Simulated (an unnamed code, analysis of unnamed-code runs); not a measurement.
# A hop of H in LiTaF6 (R-3), charge +1

How high is the barrier when H changes place in LiTaF6 (R-3)? The case: H turning about F, charge +1, in a cell of 64 host atoms with 1 H put in.

Main program and level: unnamed code; plane-wave PAW DFT, PBEsol; nudged elastic band between two relaxed defect structures at fixed charge in a uniform background.

## 1. The structure

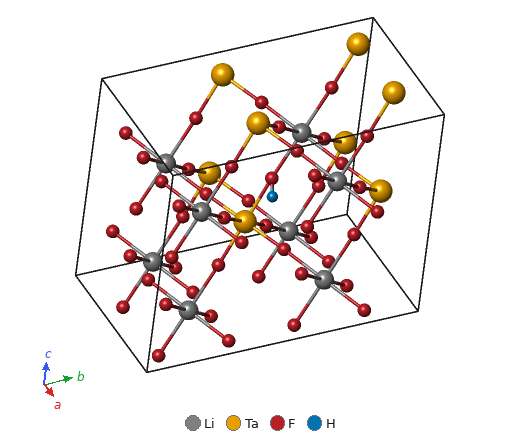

The cell as given, slightly off an axis (lithium grey, tantalum orange, fluorine red, hydrogen blue).

The cell holds 65 atoms: 8 Li, 8 Ta, 48 F and 1 H. Cell: a = 11.134 Å, b = 11.134 Å, c = 11.134 Å, α = 60.0°, β = 60.0°, γ = 60.0°. It derives from LiTaF6 (space group R-3). Nearest the centre at fractional (0.466, 0.554, 0.602): H65 at 0.53 Å, F31 at 0.87 Å, Ta58 at 1.35 Å, F46 at 1.86 Å, F56 at 2.19 Å, F13 at 2.47 Å, F19 at 2.73 Å, Li25 at 2.76 Å. The cell carries charge +1.

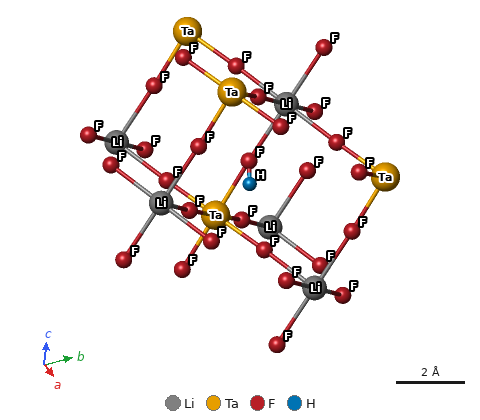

The atoms within 5 Å of the centre.

The cell's shortest repeat is 11.1 Å.

## 2. Relaxation of the start point, charge +1

The ends come first: from an unrelaxed start the top is counted from too high an energy, and the barrier comes out too low. Small random displacements break the symmetry of the ideal sites, so that the defect can distort if it gains by it. The charge of +1 is set by the electron count, and a uniform background keeps the cell neutral.

qp1.start/input.yaml reads:

```yaml
crystal:
  lattice:
    - [5.56337654, 3.21201698, 9.09339948]
    - [-5.56337654, 3.21201698, 9.09339948]
    - [0.0, -6.42403385, 9.09339952]
  atoms:
    - { symbol: Li, position: [0.25, 0.25, 0.25] }
    - { symbol: Ta, position: [0.0, 0.0, 0.0] }
    - { symbol: F, position: [0.37582076, 0.12111146, 0.38199118] }
    - { symbol: F, position: [0.12111146, 0.38199118, 0.37582076] }
    - { symbol: F, position: [0.38199118, 0.37582076, 0.12111146] }
    - { symbol: F, position: [0.12417924, 0.37888854, 0.11800882] }
    - { symbol: F, position: [0.37888854, 0.11800882, 0.12417924] }
    - { symbol: F, position: [0.11800882, 0.12417924, 0.37888854] }
    - { symbol: Li, position: [0.25, 0.25, 0.75] }
    - { symbol: Ta, position: [0.0, 0.0, 0.5] }
    - { symbol: F, position: [0.37582076, 0.12111146, 0.88199118] }
    - { symbol: F, position: [0.12111146, 0.38199118, 0.87582076] }
    - { symbol: F, position: [0.38199118, 0.37582076, 0.62111146] }
    - { symbol: F, position: [0.12417924, 0.37888854, 0.61800882] }
    - { symbol: F, position: [0.37888854, 0.11800882, 0.62417924] }
    - { symbol: F, position: [0.11800882, 0.12417924, 0.87888854] }
    - { symbol: Li, position: [0.25, 0.75, 0.25] }
    - { symbol: Ta, position: [0.0, 0.5, 0.0] }
    - { symbol: F, position: [0.37582076, 0.62111146, 0.38199118] }
    - { symbol: F, position: [0.12111146, 0.88199118, 0.37582076] }
    - { symbol: F, position: [0.38199118, 0.87582076, 0.12111146] }
    - { symbol: F, position: [0.12417924, 0.87888854, 0.11800882] }
    - { symbol: F, position: [0.37888854, 0.61800882, 0.12417924] }
    - { symbol: F, position: [0.11800882, 0.62417924, 0.37888854] }
    - { symbol: Li, position: [0.25, 0.75, 0.75] }
    - { symbol: Ta, position: [0.0, 0.5, 0.5] }
    - { symbol: F, position: [0.37582076, 0.62111146, 0.88199118] }
    - { symbol: F, position: [0.12111146, 0.88199118, 0.87582076] }
    - { symbol: F, position: [0.38199118, 0.87582076, 0.62111146] }
    - { symbol: F, position: [0.12417924, 0.87888854, 0.61800882] }
    - { symbol: F, position: [0.37888854, 0.61800882, 0.62417924] }
    - { symbol: F, position: [0.11800882, 0.62417924, 0.87888854] }
    - { symbol: Li, position: [0.75, 0.25, 0.25] }
    - { symbol: Ta, position: [0.5, 0.0, 0.0] }
    - { symbol: F, position: [0.87582076, 0.12111146, 0.38199118] }
    - { symbol: F, position: [0.62111146, 0.38199118, 0.37582076] }
    - { symbol: F, position: [0.88199118, 0.37582076, 0.12111146] }
    - { symbol: F, position: [0.62417924, 0.37888854, 0.11800882] }
    - { symbol: F, position: [0.87888854, 0.11800882, 0.12417924] }
    - { symbol: F, position: [0.61800882, 0.12417924, 0.37888854] }
    - { symbol: Li, position: [0.75, 0.25, 0.75] }
    - { symbol: Ta, position: [0.5, 0.0, 0.5] }
    - { symbol: F, position: [0.87582076, 0.12111146, 0.88199118] }
    - { symbol: F, position: [0.62111146, 0.38199118, 0.87582076] }
    - { symbol: F, position: [0.88199118, 0.37582076, 0.62111146] }
    - { symbol: F, position: [0.62417924, 0.37888854, 0.61800882] }
    - { symbol: F, position: [0.87888854, 0.11800882, 0.62417924] }
    - { symbol: F, position: [0.61800882, 0.12417924, 0.87888854] }
    - { symbol: Li, position: [0.75, 0.75, 0.25] }
    - { symbol: Ta, position: [0.5, 0.5, 0.0] }
    - { symbol: F, position: [0.87582076, 0.62111146, 0.38199118] }
    - { symbol: F, position: [0.62111146, 0.88199118, 0.37582076] }
    - { symbol: F, position: [0.88199118, 0.87582076, 0.12111146] }
    - { symbol: F, position: [0.62417924, 0.87888854, 0.11800882] }
    - { symbol: F, position: [0.87888854, 0.61800882, 0.12417924] }
    - { symbol: F, position: [0.61800882, 0.62417924, 0.37888854] }
    - { symbol: Li, position: [0.75, 0.75, 0.75] }
    - { symbol: Ta, position: [0.5, 0.5, 0.5] }
    - { symbol: F, position: [0.87582076, 0.62111146, 0.88199118] }
    - { symbol: F, position: [0.62111146, 0.88199118, 0.87582076] }
    - { symbol: F, position: [0.88199118, 0.87582076, 0.62111146] }
    - { symbol: F, position: [0.62417924, 0.87888854, 0.61800882] }
    - { symbol: F, position: [0.87888854, 0.61800882, 0.62417924] }
    - { symbol: F, position: [0.61800882, 0.62417924, 0.87888854] }
    - { symbol: H, position: [0.446961, 0.607801, 0.567219] }
total_charge: 1
basis:
  ecutwfc: 420
  xc_grid: 2
hamiltonian:
  xc: pbesol
kpoints:
  mp_grid: { grid: [1, 1, 1], shift: [0.25, 0.25, 0.25] }
scf:
  occupations: { method: fixed }
  max_iter: 120
output:
  forces: true
relax:
  f_tol: 0.02
  max_steps: 70
  random_displacement: { amplitude: 0.03, seed: 9194 }
```

Command:

```sh
> dft run input.yaml --threads 4 --pin off --max-ram 7536MiB --backend cpu --events-out ev --progress --plain --runs-dir out
```

Numbers of over 12 decimals in the logs are rounded to 6 here.

Log:

```text
[... repeated set-up lines and file paths are left out, and long positions are rounded to six places ...]
The last accepted step is kept in <dir> (removed where the run ends without a failure and the disk answers)
Engine: dft, aarch64-unknown-linux-gnu
Pseudopotentials: kind: paw
Pseudopotential: Li, paw, valence charge 3, recommended cutoff 420 eV (normal), Li.paw
Pseudopotential: Ta, paw, valence charge 13, recommended cutoff 420 eV (normal), Ta.paw
Pseudopotential: F, paw, valence charge 7, recommended cutoff 420 eV (normal), F.paw
Pseudopotential: H, paw, valence charge 1, recommended cutoff 420 eV (normal), H.paw
Functional definition: PBEsol
  exchange = pbesol_x
  correlation = pbesol_c
Crystal: 65 atoms, lattice volume = 974.976 Å³
Basis set: ecut = 420 eV, 19063 PW (Γ), exchange–correlation on 150×150×150 points (8 copies of the dense FFT grid, shifted against one another)
Bands: 297, of which v1, the nominal top of the filled ones, is band 232 counted from 1 (231 counted from 0)
Symmetry: 1 space group operations
k-points: 1
Non-local potential: Li, projectors of the file, l = 0: 3, l = 1: 2, l = 2: 1
Non-local potential: Ta, projectors of the file, l = 0: 3, l = 1: 2, l = 2: 2, l = 3: 1
Non-local potential: F, projectors of the file, l = 0: 2, l = 1: 2, l = 2: 1
Non-local potential: H, projectors of the file, l = 0: 2, l = 1: 1
PAW form: soft (Blöchl's): semilocal exchange-correlation on the pseudo side does not see the compensation charge
PAW frozen core: Ta, regenerated for the run's functional, and the local potential with it (the file was generated under x = pbe(κ = 0.804, μ = 0.219515), c = pbe(β = 0.066725))
PAW frozen core: F, regenerated for the run's functional, and the local potential with it (the file was generated under x = pbe(κ = 0.804, μ = 0.219515), c = pbe(β = 0.066725))
PAW one-centre angular grid: Li, 110 points (default); XC on 64 Gauss nodes
PAW one-centre angular grid: Ta, 590 points (default); XC on 64 Gauss nodes
PAW one-centre angular grid: F, 110 points (default); XC on 64 Gauss nodes
PAW one-centre angular grid: H, 110 points (default); XC on 64 Gauss nodes
Initial density: superposition of atomic densities (neutral atoms scaled as one to the charged cell's electrons: chi_scale 0, normalization atom), corrected by the library's trained network
Initial wavefunctions: pseudopotential atomic-orbital guess
Functional: x = pbesol(κ = 0.804, μ = 0.123457), c = pbesol(β = 0.046)
SCF iter   1: F=—  HF=-118581.214476 eV  |F-HF|=—  |Δ(HF+E_count)|=         —  Δρ=1.02e-2  dr2=1.23e0  ethr=1.77e-3  ⟨swp⟩=5.0  Hψ=1108  notcnv=0  defer=60
preconditioner: auto → Resta (q_TF=auto, 2.411 Å⁻¹)  ε∞=3.2  [insulator: Δε(μ)=4.049 eV  Ē_g=15.542 eV  n_scr=258 (ndim 8)  ℏωp=23.2 eV  f_vac=0.282  ε∞_Penn≈3.2]
SCF iter   2: F=—  HF=-118580.875266 eV  |F-HF|=—  |Δ(HF+E_count)|=   3.39e-1  Δρ=3.90e-3  dr2=2.44e-1  ethr=2.65e-4  ⟨swp⟩=3.0  Hψ=506  notcnv=0  defer=63
SCF iter   3: F=—  HF=-118580.800283 eV  |F-HF|=—  |Δ(HF+E_count)|=   7.50e-2  Δρ=1.89e-3  dr2=9.02e-2  ethr=5.26e-5  ⟨swp⟩=3.0  Hψ=530  notcnv=0  defer=63
SCF iter   4: F=—  HF=-118580.756610 eV  |F-HF|=—  |Δ(HF+E_count)|=   4.37e-2  Δρ=9.56e-4  dr2=1.45e-2  ethr=1.94e-5  ⟨swp⟩=3.0  Hψ=458  notcnv=0  defer=63
SCF iter   5: F=—  HF=-118580.752183 eV  |F-HF|=—  |Δ(HF+E_count)|=   4.43e-3  Δρ=8.95e-4  dr2=6.54e-3  ethr=3.12e-6  ⟨swp⟩=3.0  Hψ=506  notcnv=0  defer=63
SCF iter   6: F=—  HF=-118580.751775 eV  |F-HF|=—  |Δ(HF+E_count)|=   4.08e-4  Δρ=2.21e-4  dr2=5.23e-4  ethr=1.41e-6  ⟨swp⟩=3.0  Hψ=458  notcnv=0  defer=61
SCF iter   7: F=—  HF=-118580.751798 eV  |F-HF|=—  |Δ(HF+E_count)|=   2.27e-5  Δρ=1.03e-4  dr2=7.08e-5  ethr=1.13e-7  ⟨swp⟩=3.0  Hψ=458  notcnv=0  defer=61
SCF iter   8: F=-118580.751832 eV  HF=-118580.751827 eV  |F-HF|=5.29e-6  |Δ(HF+E_count)|=   2.88e-5  Δρ=3.06e-5  dr2=7.97e-6  ethr=2.16e-9  ⟨swp⟩=3.0  Hψ=951  notcnv=0
SCF 1 converged in 8 iterations: F = -118580.751832 eV  dr2 = 7.97e-6
  greatest PAW one-centre occupation: 1.000 electrons in one spin orbital (limit 2), on the Ta atom at site 49 (counted from 0), in its partial waves of l = 0
relax step   1: F+E_penalty+E_count = -118580.75183208 eV  Δ(F+E_penalty+E_count) = +0.000e0 eV  max|allowed force component| = 1.893e1 eV/Å  Δτ_max = 0.0000 Å  (8 SCF iters, dr2 threshold 1.00e-5 eV, accepted)
[... the SCF cycles and remarks between the steps are left out from here to the last step ...]
relax step   2: F+E_penalty+E_count = -118586.09342107 eV  Δ(F+E_penalty+E_count) = -5.342e0 eV  max|allowed force component| = 5.903e0 eV/Å  Δτ_max = 0.1971 Å  (6 SCF iters, dr2 threshold 1.00e-4 eV, accepted)
relax step   3: F+E_penalty+E_count = -118587.63183161 eV  Δ(F+E_penalty+E_count) = -1.538e0 eV  max|allowed force component| = 2.675e0 eV/Å  Δτ_max = 0.1949 Å  (6 SCF iters, dr2 threshold 1.00e-4 eV, accepted)
relax step   4: F+E_penalty+E_count = -118588.29029289 eV  Δ(F+E_penalty+E_count) = -6.585e-1 eV  max|allowed force component| = 1.644e0 eV/Å  Δτ_max = 0.1949 Å  (6 SCF iters, dr2 threshold 1.00e-4 eV, accepted)
relax step   5: F+E_penalty+E_count = -118588.57504447 eV  Δ(F+E_penalty+E_count) = -2.848e-1 eV  max|allowed force component| = 1.351e0 eV/Å  Δτ_max = 0.1947 Å  (6 SCF iters, dr2 threshold 1.00e-4 eV, accepted)
relax step   6: F+E_penalty+E_count = -118588.68646282 eV  Δ(F+E_penalty+E_count) = -1.114e-1 eV  max|allowed force component| = 7.393e-1 eV/Å  Δτ_max = 0.1564 Å  (5 SCF iters, dr2 threshold 1.00e-4 eV, accepted)
relax step   7: F+E_penalty+E_count = -118588.83848843 eV  Δ(F+E_penalty+E_count) = -1.520e-1 eV  max|allowed force component| = 4.949e-1 eV/Å  Δτ_max = 0.2000 Å  (6 SCF iters, dr2 threshold 1.00e-4 eV, accepted)
relax step   8: F+E_penalty+E_count = -118589.00776580 eV  Δ(F+E_penalty+E_count) = -1.693e-1 eV  max|allowed force component| = 3.759e-1 eV/Å  Δτ_max = 0.1947 Å  (6 SCF iters, dr2 threshold 7.34e-5 eV, accepted)
relax step   9: F+E_penalty+E_count = -118589.15880950 eV  Δ(F+E_penalty+E_count) = -1.510e-1 eV  max|allowed force component| = 2.659e-1 eV/Å  Δτ_max = 0.1949 Å  (6 SCF iters, dr2 threshold 6.33e-5 eV, accepted)
relax step  10: F+E_penalty+E_count = -118589.21123175 eV  Δ(F+E_penalty+E_count) = -5.242e-2 eV  max|allowed force component| = 2.303e-1 eV/Å  Δτ_max = 0.0954 Å  (6 SCF iters, dr2 threshold 3.54e-5 eV, accepted)
relax step  11: F+E_penalty+E_count = -118589.22546581 eV  Δ(F+E_penalty+E_count) = -1.423e-2 eV  max|allowed force component| = 1.719e-1 eV/Å  Δτ_max = 0.0564 Å  (6 SCF iters, dr2 threshold 2.65e-5 eV, accepted)
relax step  12: F+E_penalty+E_count = -118589.24101961 eV  Δ(F+E_penalty+E_count) = -1.555e-2 eV  max|allowed force component| = 1.422e-1 eV/Å  Δτ_max = 0.2000 Å  (7 SCF iters, dr2 threshold 1.65e-5 eV, accepted)
relax step  13: F+E_penalty+E_count = -118589.24571525 eV  Δ(F+E_penalty+E_count) = -4.696e-3 eV  max|allowed force component| = 1.540e-1 eV/Å  Δτ_max = 0.0903 Å  (5 SCF iters, dr2 threshold 1.13e-5 eV, accepted)
relax step  14: F+E_penalty+E_count = -118589.24907427 eV  Δ(F+E_penalty+E_count) = -3.359e-3 eV  max|allowed force component| = 5.150e-2 eV/Å  Δτ_max = 0.0419 Å  (5 SCF iters, dr2 threshold 1.62e-5 eV, accepted)
SCF iter   1: F=—  HF=-118589.248600 eV  |F-HF|=—  |Δ(HF+E_count)|=         —  Δρ=6.24e-4  dr2=1.27e-3  ethr=2.22e-6  ⟨swp⟩=3.0  Hψ=681  notcnv=0  defer=63
SCF iter   2: F=—  HF=-118589.248555 eV  |F-HF|=—  |Δ(HF+E_count)|=   4.43e-5  Δρ=3.13e-4  dr2=2.86e-4  ethr=2.73e-7  ⟨swp⟩=2.0  Hψ=381  notcnv=0  defer=63
SCF iter   3: F=—  HF=-118589.248593 eV  |F-HF|=—  |Δ(HF+E_count)|=   3.79e-5  Δρ=1.15e-4  dr2=7.74e-5  ethr=6.16e-8  ⟨swp⟩=2.0  Hψ=440  notcnv=0  defer=60
SCF iter   4: F=—  HF=-118589.249826 eV  |F-HF|=—  |Δ(HF+E_count)|=   1.23e-3  Δρ=2.19e-5  dr2=4.00e-6  ethr=1.67e-8  ⟨swp⟩=2.0  Hψ=459  notcnv=0  defer=59
SCF iter   5: F=—  HF=-118589.249827 eV  |F-HF|=—  |Δ(HF+E_count)|=   1.24e-6  Δρ=9.62e-6  dr2=6.14e-7  ethr=8.63e-10  ⟨swp⟩=2.0  Hψ=440  notcnv=0  defer=59
SCF iter   6: F=-118589.249827 eV  HF=-118589.249827 eV  |F-HF|=4.47e-8  |Δ(HF+E_count)|=   2.31e-8  Δρ=3.27e-6  dr2=8.18e-8  ethr=2.16e-11  ⟨swp⟩=5.0  Hψ=1011  notcnv=0
SCF 15 converged in 6 iterations: F = -118589.249827 eV  dr2 = 8.18e-8
relax step  15: F+E_penalty+E_count = -118589.24982720 eV  Δ(F+E_penalty+E_count) = -7.529e-4 eV  max|allowed force component| = 1.846e-2 eV/Å  Δτ_max = 0.0137 Å  (6 SCF iters, accepted)
SCF converged after 6 iterations
Free energy (F): -118589.249827 eV
Harris-Foulkes:  -118589.249827 eV  (|F-HF|=4.47e-8)
Internal energy: -118589.249827 eV  (E = F + TS)
E sigma→0 (E₀):  -118589.249827 eV
Fermi energy:    -0.737079 eV
--- Per-component energies (eV) ---
  E_band       = -6080.768337
  E_kinetic    = 12932.409995
  E_local      = -47594.503412  (includes V_loc(G=0)·N_el)
  E_nonlocal   = 3410.444233
  E_hartree    = 17954.002978
  E_xc         = -5563.284273
  E_vxc        = -6564.057398  (∫ρ·V_xc dr)
  E_paw        = -75632.557707  (= ΣΔE_a)
  E_vpaw       = -4173.179646  (= ΣTr[D̂ρ^β])
  E_aug_tail   = 0.098522  (compensation charges beyond the density's cutoff)
  E_ewald      = -24099.606580
  E_core_change = 3.746418  (= ΣΔE_core)
  E_smearing   = -0.000000  (= −TS)
  E_closure    = -0.000000  (closes the sum)
  E_deformation_potential = 9.866032  (in the stress; not in F)
  Σ components = -118589.249827   (vs F -118589.249827, Δ=0.00e0)
--- Forces (eV/Å), atoms counted from 1 ---
  atom   1  Li    -0.00034926     0.00050492    -0.00072194
  atom   2  Ta     0.00175105     0.01202732     0.00373957
  [... 10 atoms left out ...]
  atom  13  F      0.00138394    -0.00308215    -0.00339853
  [... 5 atoms left out ...]
  atom  19  F     -0.00141629     0.00190528    -0.00390662
  [... 5 atoms left out ...]
  atom  25  Li     0.00062510    -0.00146285    -0.00335661
  [... 1 atom left out ...]
  atom  27  F     -0.00212339     0.00092472    -0.00024144
  [... 3 atoms left out ...]
  atom  31  F      0.00766942    -0.01525466    -0.01527198
  [... 4 atoms left out ...]
  atom  36  F      0.00027643     0.00106371    -0.00113063
  [... 9 atoms left out ...]
  atom  46  F      0.00570257    -0.00029473     0.00324048
  [... 9 atoms left out ...]
  atom  56  F     -0.00337837     0.00012515     0.00470686
  [... 1 atom left out ...]
  atom  58  Ta    -0.00728779    -0.00184009     0.00364093
  [... 6 atoms left out ...]
  atom  65  H     -0.00025710     0.01845833     0.00786571
  max |Σ_I F_I| component: 3.98e-5 eV/Å
--- Relaxed structure (15 steps of the walk, 15 accepted, 0 SCFs on fresh bases) ---
  F+E_penalty+E_count = -118589.24982720 eV   max|allowed force component| = 1.846e-2 eV/Å
  atoms:
    - { symbol: Li, position: [0.247849, 0.247025, 0.247891] }
    - { symbol: Ta, position: [-0.004964, 0.002894, 0.004823] }
    [... 10 atoms left out ...]
    - { symbol: F, position: [0.383762, 0.394441, 0.620894] }
    [... 5 atoms left out ...]
    - { symbol: F, position: [0.381706, 0.628844, 0.379532] }
    [... 5 atoms left out ...]
    - { symbol: Li, position: [0.206419, 0.753977, 0.791629] }
    [... 1 atom left out ...]
    - { symbol: F, position: [0.363102, 0.626152, 0.886741] }
    [... 3 atoms left out ...]
    - { symbol: F, position: [0.398090, 0.634980, 0.612702] }
    [... 4 atoms left out ...]
    - { symbol: F, position: [0.629789, 0.387659, 0.360251] }
    [... 9 atoms left out ...]
    - { symbol: F, position: [0.634250, 0.383474, 0.605363] }
    [... 9 atoms left out ...]
    - { symbol: F, position: [0.619895, 0.634236, 0.377059] }
    [... 1 atom left out ...]
    - { symbol: Ta, position: [0.515590, 0.499332, 0.484207] }
    [... 6 atoms left out ...]
    - { symbol: H, position: [0.419444, 0.733407, 0.589927] }
```

Elapsed: 2.7 min, on 4 threads of Arm Neoverse V1, shared host; peak memory 1.6 GiB.

Step by step:

```
step  energy less that of the first step (eV)  largest force component (eV/Å)
   1                                   0.0000                         18.9252
   2                                  -5.3416                          5.9032
   3                                  -6.8800                          2.6754
   4                                  -7.5385                          1.6439
   5                                  -7.8232                          1.3510
   6                                  -7.9346                          0.7393
   7                                  -8.0867                          0.4949
   8                                  -8.2559                          0.3759
   9                                  -8.4070                          0.2659
  10                                  -8.4594                          0.2303
  11                                  -8.4736                          0.1719
  12                                  -8.4892                          0.1422
  13                                  -8.4939                          0.1540
  14                                  -8.4972                          0.0515
  15                                  -8.4980                          0.0185
```

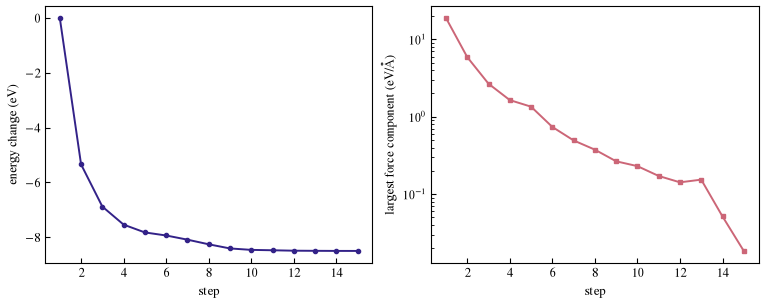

Energy and largest force along the relaxation.

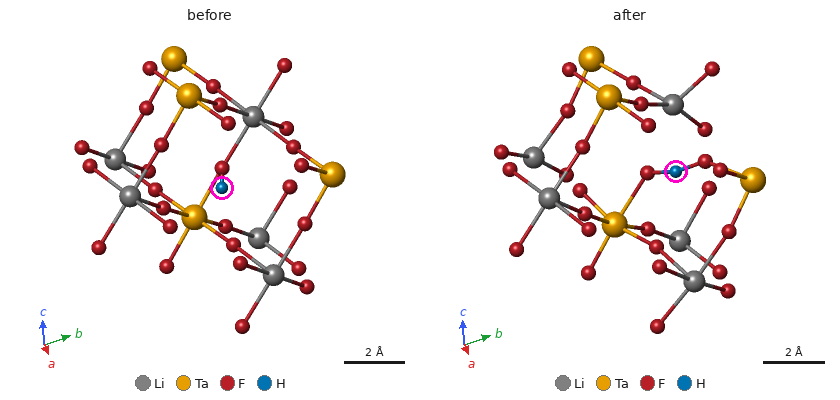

Before and after: the atoms that start within 5 Å of the centre. H65, which moves most, is ringed if it is among them.

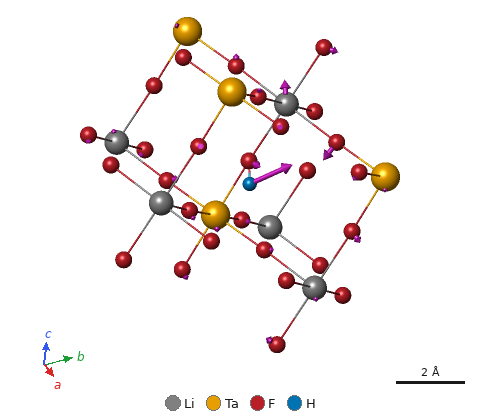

Displacements in the relaxation from the typed sites near the centre, scaled, the mean shift taken out; the longest in the cell stands for 1.40 Å.

The atoms that moved most (Å, from the sites as typed, ahead of the random displacement, the mean shift of all atoms taken out):

```
atom      dx      dy      dz  length
 H65  -0.851   0.170   1.096   1.398
 F29   0.378   0.172  -0.291   0.507
Li25  -0.264  -0.394   0.016   0.474
 F15   0.131  -0.248  -0.328   0.432
 F39   0.013  -0.273  -0.124   0.300
 F31   0.013   0.191   0.222   0.293
 F16  -0.198  -0.146   0.143   0.284
 F28  -0.091   0.199   0.156   0.269
```

Neighbours of H65 at the end:

```csv
atom,distance (Å)
F31,1.115
F29,1.177
Li25,2.315
F56,2.583
F27,2.732
F30,2.738
Ta58,2.888
F52,3.060
Ta42,3.086
```

Among the atoms that came to bonding distance: F29–H65 1.18 Å (from 3.00).

This step gave:

```
free energy                                                                                       : -118589.2498 eV
r.m.s. move of the farther half of the atoms                                                      : 0.1388 Å
largest move from the ideal geometry of this structure, a common shift of the far atoms taken out : 1.445 Å
```

The relaxation gained 8.498 eV and ended with a largest force component of 0.018 eV/Å.

(Part 1 of 5 ends here.)

[Logs are printed without paths, hosts, clocks, repeated set-up lines and the standing remarks that a program may print on its own settings, such as how far it seeks lower states.]

[Hosts, paths, dates, database ids (printed as entryN), source tags and the programs' standing remarks are cut or masked in the printed files.]
